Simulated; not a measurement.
## A series of single points on Re

System: Re (4 atoms in the cell).
Method: Kohn-Sham DFT of a periodic cell, PBEsol, all-electron LAPW, scalar-relativistic, no spin polarisation.

The 7 runs differ only in the geometry, by an even scaling of the cell at fixed fractional positions. The structure derives from a Materials Project entry.

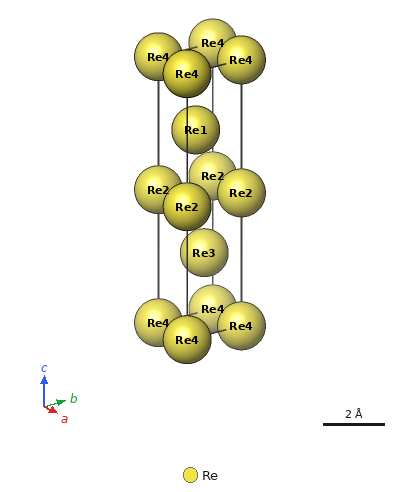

Figure 1. The structure of run 4 (spheres-only view of the cell of the calculation, seen slightly off an axis; atoms are numbered from 1 in the order of the input). An atom can appear more than once, as a periodic image.

**Input of run 4**
```yaml
crystal:
  lattice:
    - [2.7663873939, 0.0, 0.0]
    - [-1.3831936969, 2.3957617598, 0.0]
    - [0.0, 0.0, 8.93884516]
  atoms:
    - { symbol: Re, position: [0.6666666667, 0.3333333333, 0.75] }
    - { symbol: Re, position: [0.0, 0.0, 0.5] }
    - { symbol: Re, position: [0.3333333333, 0.6666666667, 0.25] }
    - { symbol: Re, position: [0.0, 0.0, 0.0] }
kpoints:
  mp_grid: { grid: [11, 11, 3] }
scf:
  occupations: { method: fermi_dirac, width: 0.05 }
hamiltonian:
  xc: pbesol
  pseudopotentials: { kind: all_electron, lapw: { basis_error: 0.001 } }
output:
  forces: true
  stress: true
  eigenvalues: true
```

Command:
```bash
dft run input.yaml --threads 2 --pin off --max-ram 8192MiB --backend cpu --events-out ev --progress --plain --runs-dir out
```

Lattice vectors (Å) and fractional positions of run 4:
```
   2.766387    0.000000    0.000000
  -1.383194    2.395762    0.000000
   0.000000    0.000000    8.938845
Re  0.666667  0.333333  0.750000
Re  0.000000  0.000000  0.500000
Re  0.333333  0.666667  0.250000
Re  0.000000  0.000000  0.000000
```

Run 3 differs from it as follows:
```diff
-    - [2.7663873939, 0.0, 0.0]
-    - [-1.3831936969, 2.3957617598, 0.0]
-    - [0.0, 0.0, 8.93884516]
+    - [2.7478204761, 0.0, 0.0]
+    - [-1.373910238, 2.3796823373, 0.0]
+    - [0.0, 0.0, 8.8788511029]
```

**Results, with one run withheld**

| run | volume per atom (Å³) | free energy per atom, from the lowest run given (meV) | pressure (GPa) |
| --- | --- | --- | --- |
| 1 | 13.922 | 30.02 | 18.86 |
| 2 | 14.218 | 4.03 | 9.43 |
| 3 | 14.515 | ? | ? |
| 4 | 14.811 | 0.00 | −6.66 |
| 5 | 15.107 | 18.73 | −13.48 |
| 6 | 15.403 | 49.41 | −19.58 |
| 7 | 15.699 | 90.75 | −25.04 |

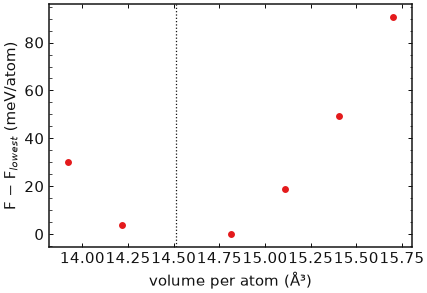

Figure 2. Free energy per atom of the runs given; the dotted line marks run 3.

What should run 3 give?

A cubic polynomial in V^(−2/3) (the Birch–Murnaghan form), fitted to the 6 runs given, misses them by at most 0.01 meV per atom. With x = V^(−2/3) − 0.16561 Å⁻², it reads F = 1.1759 − 6139.6 x + 1.4021e+06 x² + 1.5389e+06 x³ (meV per atom). At run 3 it gives −5.43 meV per atom, and the run itself gives −5.41. The slope of the fit gives a pressure −dF/dV of 0.93 GPa there, and the run prints 0.95 GPa. The fit has its minimum at 14.549 Å³ per atom, where V d²F/dV² gives 389 GPa. Cell shape and fractional positions are held, so this is the stiffness under even scaling; the relaxed bulk modulus wasn't computed.

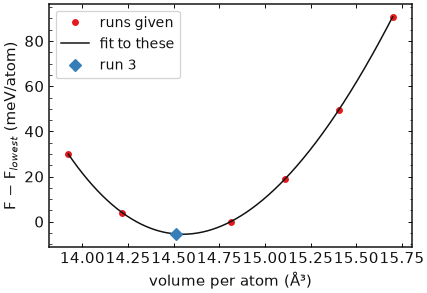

Figure 3. The fit and the withheld run.

**Output, shortened to warnings, some set-up lines, iterations and results (run 3)**
```
Basis set: ecut = 283.9272084295694 eV, 637 PW (Γ), exchange–correlation at level 2
Symmetry: 24 space group operations
k-points: 32 of 363
Initial density: superposition of atomic densities (chi_scale 0.1, normalization cell)
[...]
SCF iter   1: F=—  HF=-1816089.446437 eV  |F-HF|=—  |Δ(HF+E_count)|=         —  Δρ=3.05e-2  dr2=2.54e-1  ethr=1.62e-4  ⟨swp⟩=3.0  Hψ=18924  notcnv=0
SCF iter   2: F=—  HF=-1816088.687216 eV  |F-HF|=—  |Δ(HF+E_count)|=   7.59e-1  Δρ=1.37e-2  dr2=7.18e-2  ethr=1.62e-4  ⟨swp⟩=2.2  Hψ=9317  notcnv=0
SCF iter   3: F=—  HF=-1816088.638849 eV  |F-HF|=—  |Δ(HF+E_count)|=   4.84e-2  Δρ=8.78e-3  dr2=3.01e-2  ethr=4.60e-5  ⟨swp⟩=2.0  Hψ=8826  notcnv=0
SCF iter   4: F=—  HF=-1816088.630471 eV  |F-HF|=—  |Δ(HF+E_count)|=         —  Δρ=5.12e-3  dr2=1.61e-2  ethr=1.93e-5  ⟨swp⟩=2.0  Hψ=8828  notcnv=0  defer=1
SCF iter   5: F=—  HF=-1816088.631728 eV  |F-HF|=—  |Δ(HF+E_count)|=   1.26e-3  Δρ=3.34e-3  dr2=1.10e-2  ethr=1.03e-5  ⟨swp⟩=2.0  Hψ=8826  notcnv=0
SCF iter   6: F=—  HF=-1816088.629378 eV  |F-HF|=—  |Δ(HF+E_count)|=   2.35e-3  Δρ=1.16e-3  dr2=7.49e-4  ethr=4.80e-7  ⟨swp⟩=2.0  Hψ=14809  notcnv=0
SCF iter   7: F=—  HF=-1816088.629394 eV  |F-HF|=—  |Δ(HF+E_count)|=   1.57e-5  Δρ=2.92e-4  dr2=4.00e-5  ethr=4.80e-7  ⟨swp⟩=2.0  Hψ=8826  notcnv=0
SCF iter   8: F=—  HF=-1816088.629394 eV  |F-HF|=—  |Δ(HF+E_count)|=   2.07e-7  Δρ=1.13e-4  dr2=1.11e-5  ethr=2.57e-8  ⟨swp⟩=2.0  Hψ=8826  notcnv=0
SCF iter   9: F=—  HF=-1816088.629392 eV  |F-HF|=—  |Δ(HF+E_count)|=   1.92e-6  Δρ=3.44e-5  dr2=7.29e-7  ethr=7.09e-9  ⟨swp⟩=2.0  Hψ=8826  notcnv=0
SCF iter  10: F=—  HF=-1816088.629390 eV  |F-HF|=—  |Δ(HF+E_count)|=   1.41e-6  Δρ=1.78e-5  dr2=3.04e-7  ethr=4.67e-10  ⟨swp⟩=2.0  Hψ=8826  notcnv=0
SCF iter  11: F=-1816088.629390 eV  HF=-1816088.629390 eV  |F-HF|=7.05e-8  |Δ(HF+E_count)|=   5.56e-8  Δρ=8.88e-6  dr2=7.89e-8  ethr=1.95e-10  ⟨swp⟩=2.0  Hψ=8826  notcnv=0
SCF 1 converged in 11 iterations: F = -1816088.629390 eV  dr2 = 7.89e-8
SCF converged after 11 iterations
Free energy (F): -1816088.629390 eV
Harris-Foulkes:  -1816088.629390 eV  (|F-HF|=7.05e-8)
Internal energy: -1816088.605084 eV  (E = F + TS)
E sigma→0 (E₀):  -1816088.617237 eV
Entropy (-TS):   -0.024306 eV (-6.077 meV/atom)
Fermi energy:    31.196816 eV
--- Per-component energies (eV) ---
  E_band       = -8904.374483
  E_kinetic    = 2040587.443177
  E_xc         = -35653.505722
  E_electrostatic = -3821022.542538  (all electrons and nuclei)
  E_smearing   = -0.024306  (= −TS)
  E_closure    = 0.000000  (closes the sum)
  E_atoms      = -1816038.741700  (free atoms, spherical and without spin; not in F)
  Σ components = -1816088.629390   (vs F -1816088.629390, Δ=0.00e0)
  Basis errors (estimates in eV, not in F): energy 2.3e-4 per atom: plane waves 1.9e-4 (9.7e-5 summed), levels above the bands 2.6e-122, relativity 5.9e-8, radial functions 3.6e-5, core shells 1.4e-6; eigenvalues (radial functions only) 2.2e-6; not estimated: angular momenta, meshes, grids; target …
--- Forces (eV/Å), atoms counted from 1 ---
  atom   1  Re     0.00000000     0.00000000     0.00000000
  atom   2  Re     0.00000000     0.00000000     0.00000000
  atom   3  Re    -0.00000000    -0.00000000     0.00000000
  atom   4  Re     0.00000000     0.00000000     0.00000000
  max |Σ_I F_I| component: 9.25e-18 eV/Å
--- Stress (GPa, compression-positive) ---
        0.859037       0.000000       0.000000
        0.000000       0.859037       0.000000
        0.000000       0.000000       1.131863
  P = ⅓ Tr σ = 0.9500 GPa (9.500 kbar)
```

Notes: Spin–orbit coupling is left out, which matters for Re.

Run times: 7 timed runs behind this (PBEsol single point; inputs of 4 atoms) needed 13 to 15 s of wall time each (median 13 s), on 2 threads of AMD EPYC 9R45 (Zen 5). The hosts were shared with other jobs. The program was a development build.
